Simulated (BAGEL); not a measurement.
# C3H6S (propylene sulfide) at PBE0/6-31G(d) (density fitting with cc-pvqz-jkfit, spherical functions)

Aim: the energy change on altering one bond length of C3H6S (propylene sulfide) at PBE0/6-31G* (density fitting with cc-pvqz-jkfit, spherical functions), from 2 runs. 

The calculation is run with BAGEL 1.2.2.

2 further runs of the same task are left out: 2 set aside as unsound or not needed. Runs told in other sessions of the task aren't counted.

**What was measured.**

From NIST CCCBDB, for the gas: dipole moment 1.95 D.

The results are compared with them further down.

## (1) The molecule

C3H6S has 10 atoms, charge 0, and is taken as a singlet. SMILES: `CC1CS1`. Geometry: relaxed at PBE0-D4/def2-TZVP.

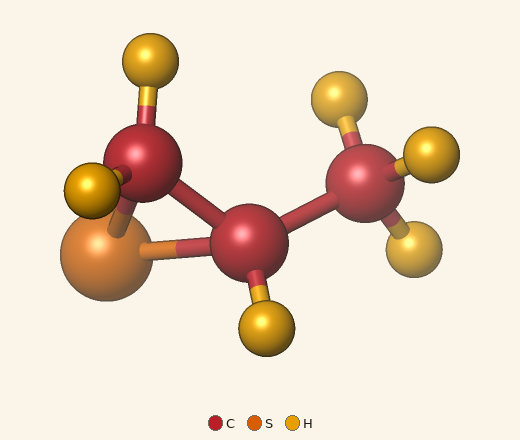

The structure, seen from a chosen angle (carbon red, sulfur orange, hydrogen amber).

## (2) A single-point energy at PBE0/6-31G(d) (density fitting with cc-pvqz-jkfit, spherical functions)

Input file job.json:

```json
{ "bagel": [

{
  "title": "molecule",
  "basis": "6-31gs.json",
  "df_basis": "cc-pvqz-jkfit",
  "angstrom": true,
  "geometry": [
    { "atom": "C", "xyz": [   -0.771860,    0.975470,    0.157190 ] },
    { "atom": "C", "xyz": [    0.084710,   -0.040410,   -0.537730 ] },
    { "atom": "C", "xyz": [    0.907840,   -0.984260,    0.246900 ] },
    { "atom": "S", "xyz": [   -0.485520,   -1.759240,   -0.597550 ] },
    { "atom": "H", "xyz": [   -1.605710,    1.286790,   -0.474650 ] },
    { "atom": "H", "xyz": [   -1.181030,    0.564280,    1.081900 ] },
    { "atom": "H", "xyz": [   -0.181470,    1.864830,    0.400890 ] },
    { "atom": "H", "xyz": [    0.518080,    0.286930,   -1.478850 ] },
    { "atom": "H", "xyz": [    0.825740,   -0.939040,    1.328110 ] },
    { "atom": "H", "xyz": [    1.889220,   -1.255360,   -0.126220 ] }
  ]
},
{
  "title": "ks",
  "xc_func": "pbe0"
},
{
  "title": "print",
  "file": "orbitals.molden",
  "orbitals": true
}

]}
```

The basis set 6-31G* is read from a file made from the Basis Set Exchange's data (not shown).

Launch:

```console
BAGEL_NUM_THREADS=1 BAGEL job.json > job.out
```

Standard output:

```text
* using 1 threads per process

  ===============================================================
  ===============================================================

  *** Geometry ***

  { "atom" : "C", "xyz" : [     -1.458604,      1.843371,      0.297046 ] },
  { "atom" : "C", "xyz" : [      0.160079,     -0.076364,     -1.016162 ] },
  { "atom" : "C", "xyz" : [      1.715569,     -1.859982,      0.466573 ] },
  { "atom" : "S", "xyz" : [     -0.917500,     -3.324482,     -1.129206 ] },
  { "atom" : "H", "xyz" : [     -3.034352,      2.431681,     -0.896959 ] },
  { "atom" : "H", "xyz" : [     -2.231823,      1.066335,      2.044495 ] },
  { "atom" : "H", "xyz" : [     -0.342929,      3.524018,      0.757572 ] },
  { "atom" : "H", "xyz" : [      0.979029,      0.542219,     -2.794621 ] },
  { "atom" : "H", "xyz" : [      1.560422,     -1.774528,      2.509764 ] },
  { "atom" : "H", "xyz" : [      3.570108,     -2.372287,     -0.238521 ] },

  Number of auxiliary basis functions:      772

  Since a DF basis is specified, we compute 2- and 3-index integrals:
    o Being stored without compression. Storage requirement is 0.032 GB

  Number of basis functions:       72
  Number of electrons      :       40

    * METHOD: MOLECULE                             0.85

  *** Kohn-Sham DFT ***

    * Removing 19987 points whose weight is below 1.00e-10
    * Grid points: 129073

  === Nuclear Repulsion ===
   161.0009489391

       - DIIS with orbital gradients will be used.

  === KS iteration (pbe0 / 6-31gs.json) ===
      0       -471.99819116          0.18016621           0.51
      1       -460.21130508          0.18464885           0.50
      2       -478.41792574          0.17746589           0.51
      3       -504.72104429          0.11903833           0.51
      4       -514.53127345          0.05527676           0.51
      5       -512.92695144          0.05734758           0.51
      6       -515.67699685          0.01581321           0.50
      7       -515.74998972          0.01000016           0.50
      8       -515.79340965          0.00308083           0.50
      9       -515.79725473          0.00124630           0.50
     10       -515.79822527          0.00049628           0.49
     11       -515.79831316          0.00007980           0.49
     12       -515.79831504          0.00003483           0.50
     13       -515.79831549          0.00000912           0.50
     14       -515.79831551          0.00000426           0.50
     15       -515.79831552          0.00000083           0.51
     16       -515.79831552          0.00000030           0.50
     17       -515.79831552          0.00000014           0.50
     18       -515.79831552          0.00000004           0.50
     19       -515.79831552          0.00000001           0.50
    * SCF iteration converged.

    * Permanent dipole moment:
           (   -0.448253,    -0.719376,    -0.236714) a.u.

    * METHOD: KS                                  11.10

    * METHOD: PRINT                                0.01

  ===============================================================
```

Wall time 12 s (1 thread of Intel Xeon Platinum 8259CL at 2.50GHz (Skylake/Cascade Lake), shared host); peak memory 0.46 GiB.

## (3) The distorted shape, same level

Input file calc.json:

```json
{ "bagel" : [

{
  "title" : "molecule",
  "basis" : "6-31gs.json",
  "df_basis" : "cc-pvqz-jkfit",
  "angstrom" : "true",
  "geometry" : [
    { "atom" : "C", "xyz" : [      -0.948959,       0.708688,       0.084087 ] },
    { "atom" : "C", "xyz" : [      -0.092389,      -0.307192,      -0.610833 ] },
    { "atom" : "C", "xyz" : [       0.730741,      -1.251042,       0.173797 ] },
    { "atom" : "S", "xyz" : [      -0.662619,      -2.026022,      -0.670653 ] },
    { "atom" : "H", "xyz" : [      -1.782809,       1.020008,      -0.547753 ] },
    { "atom" : "H", "xyz" : [      -1.358129,       0.297498,       1.008797 ] },
    { "atom" : "H", "xyz" : [      -0.181470,       1.864830,       0.400890 ] },
    { "atom" : "H", "xyz" : [       0.340981,       0.020148,      -1.551953 ] },
    { "atom" : "H", "xyz" : [       0.648641,      -1.205822,       1.255007 ] },
    { "atom" : "H", "xyz" : [       1.712121,      -1.522142,      -0.199323 ] }
  ]
},

{
  "title" : "ks",
  "xc_func" : "pbe0",
  "charge" : 0
},

{
  "title" : "print",
  "file" : "orbitals.molden",
  "orbitals" : "true"
}

]}
```

The basis set 6-31G* is read from a file made from the Basis Set Exchange's data (not shown).

Launch:

```console
BAGEL_NUM_THREADS=1 BAGEL calc.json > calc.out
```

Standard output:

```text
* using 1 threads per process

  ===============================================================
  ===============================================================

  *** Geometry ***

  { "atom" : "C", "xyz" : [     -1.793273,      1.339226,      0.158901 ] },
  { "atom" : "C", "xyz" : [     -0.174590,     -0.580509,     -1.154307 ] },
  { "atom" : "C", "xyz" : [      1.380900,     -2.364127,      0.328429 ] },
  { "atom" : "S", "xyz" : [     -1.252168,     -3.828627,     -1.267350 ] },
  { "atom" : "H", "xyz" : [     -3.369021,      1.927536,     -1.035103 ] },
  { "atom" : "H", "xyz" : [     -2.566492,      0.562190,      1.906350 ] },
  { "atom" : "H", "xyz" : [     -0.342929,      3.524018,      0.757572 ] },
  { "atom" : "H", "xyz" : [      0.644361,      0.038074,     -2.932766 ] },
  { "atom" : "H", "xyz" : [      1.225754,     -2.278673,      2.371620 ] },
  { "atom" : "H", "xyz" : [      3.235440,     -2.876432,     -0.376666 ] },

  Number of auxiliary basis functions:      772

  Since a DF basis is specified, we compute 2- and 3-index integrals:
    o Being stored without compression. Storage requirement is 0.032 GB

  Number of basis functions:       72
  Number of electrons      :       40

    * METHOD: MOLECULE                             0.86

  *** Kohn-Sham DFT ***

    * Removing 19564 points whose weight is below 1.00e-10
    * Grid points: 129496

  === Nuclear Repulsion ===
   159.8384524943

       - DIIS with orbital gradients will be used.

  === KS iteration (pbe0 / 6-31gs.json) ===
      0       -472.11650646          0.18083996           0.52
      1       -460.64938163          0.18058314           0.50
      2       -478.64424096          0.17767488           0.51
      3       -502.00045276          0.11595851           0.51
      4       -513.93131709          0.06435179           0.51
      5       -513.09709679          0.05462006           0.51
      6       -515.63130336          0.01750472           0.51
      7       -515.72640831          0.00912660           0.52
      8       -515.75459929          0.00370591           0.52
      9       -515.75982953          0.00203216           0.51
     10       -515.76153156          0.00078357           0.51
     11       -515.76170197          0.00032463           0.51
     12       -515.76177207          0.00002410           0.52
     13       -515.76177240          0.00000846           0.51
     14       -515.76177242          0.00000150           0.51
     15       -515.76177242          0.00000058           0.52
     16       -515.76177242          0.00000033           0.51
     17       -515.76177242          0.00000007           0.51
     18       -515.76177242          0.00000003           0.51
     19       -515.76177242          0.00000001           0.51
    * SCF iteration converged.

    * Permanent dipole moment:
           (   -0.408718,    -0.570610,    -0.197307) a.u.

    * METHOD: KS                                  11.32

    * METHOD: PRINT                                0.01

  ===============================================================
```

Run time: 13 s. Hardware: 1 thread of Intel Xeon Platinum 8259CL at 2.50GHz (Skylake/Cascade Lake), shared host; peak memory 0.46 GiB.

## (4) Results

At PBE0/6-31G* (density fitting with cc-pvqz-jkfit, spherical functions):

| quantity | value |
| --- | --- |
| first shape: total energy | -515.79832 Eh |
| first shape: dipole moment | 2.24 D |
| first shape: HOMO energy | -6.34 eV |
| first shape: LUMO energy | 0.64 eV |
| first shape: HOMO–LUMO gap | 6.98 eV |
| distorted shape: total energy | -515.76177 Eh |
| distorted shape: dipole moment | 1.85 D |
| distorted shape: HOMO energy | -6.44 eV |
| distorted shape: LUMO energy | 0.39 eV |
| distorted shape: HOMO–LUMO gap | 6.83 eV |
| energy change with the C1–H7 bond stretched from 1.095 to 1.423 Å | 0.994 eV |

In words: With the C1–H7 bond stretched from 1.095 to 1.423 Å the energy rises by 0.99 eV (95.9 kJ/mol). The first shape isn't relaxed at this level, so the change isn't measured from a minimum. Experiment gives 1.95 D for the dipole moment (NIST CCCBDB), so the computed value is 0.29 D (15 %) too high.
